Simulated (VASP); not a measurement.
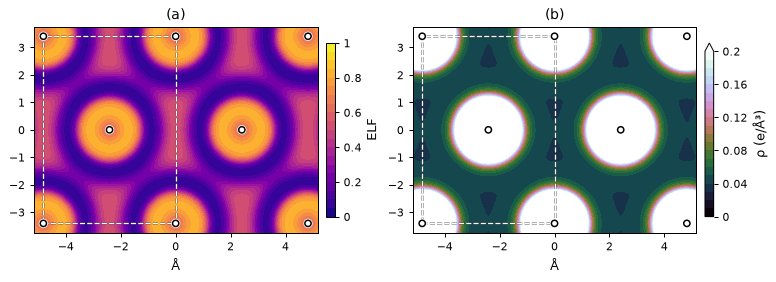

The picture shows: Sr. (a) ELF; (b) valence pseudo-density on the (011) plane of the conventional cell. Circles mark the nuclei in the plane (Sr).

Space group Im-3m; changed on purpose from its base cell (strained and moved within the space group).

Computed with Kohn-Sham DFT of a periodic cell, PBEsol, VASP PAW PBE potentials, recommended (VASP 6.6.1).

Core electrons are frozen (PAW), and the valence fields are smoothed inside the atomic spheres.

```
Sr
1.0
     4.81935    0.00000    0.00000
     0.00000    4.81935    0.00000
     0.00000    0.00000    4.81935
Sr
2
Direct
  0.00000 0.00000 0.00000
  0.50000 0.50000 0.50000
```

Question: What does the map show?

Answer:
- Atoms in the plane: Sr.
- Sr–Sr (4.17 Å): the density is about 0.04 e/Å³ at the midpoint; the ELF is about 0.20 at the midpoint; no localised pair shows between them.
- Between the atoms the lowest density in this plane is 0.04 e/Å³.
- The features right at Sr lie inside the PAW spheres, where the map follows smoothed inner orbitals and isn't to be read closely.

Cost: the PBEsol single point behind this took 32 s of wall time on one MPI rank of Intel Xeon 6975P-C (Granite Rapids). Command: `mpirun -np 1 vasp_std > vasp.out`. The host was shared, so the time is rough.
